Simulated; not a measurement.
# How λ of IrO₂ changes with the meshes

IrO₂ (space group P4₂/mnm, No. 136); a = 4.529 Å and c = 3.180 Å. Computed with PBE. λ is the coupling constant of electrons and phonons, and the mesh of the coupling is the one on which the scattering of electrons was summed.

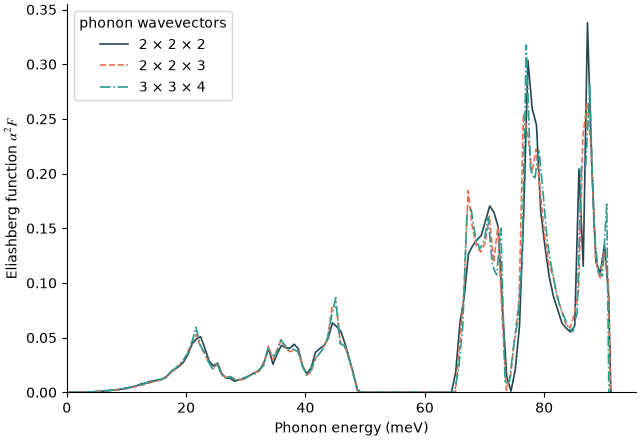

| phonon wavevectors | k-points | mesh of the coupling | λ | mean resistivity at 300 K (μΩ cm) |
| --- | --- | --- | --- | --- |
| 2 × 2 × 2 | 6 × 6 × 8 | 8 × 8 × 12 | 0.159 | 10.0 |
| 2 × 2 × 3 | 6 × 6 × 9 | 12 × 12 × 12 | 0.158 | 9.76 |
| 3 × 3 × 4 | 9 × 9 × 12 | 12 × 12 × 16 | 0.159 | 9.63 |

From the coarsest to the finest set of meshes λ stays at 0.159; the last step changes it by 0.9 %. The meshes of electrons and phonons grow together, so the change belongs to both. How far the last value still is from that of endlessly fine meshes can't be read off these runs.

Spin–orbit coupling is left out; with Ir in the crystal it can change these values noticeably.

Wall times of the underlying runs (DFPT phonons and electron-phonon coupling, PBE, IrO2, 6 atoms, cutoff 420 eV), all on 1 × NVIDIA GB200 (shared by up to 2 runs) with 16 threads of Arm Neoverse V2, shared host:

| k-mesh | q-mesh | dense mesh | wall time |
| --- | --- | --- | --- |
| 6×6×8 | 2×2×2 | 8×8×12 | 24 s |
| 6×6×9 | 2×2×3 | 12×12×12 | 46 s |
| 9×9×12 | 3×3×4 | 12×12×16 | 1.7 min |
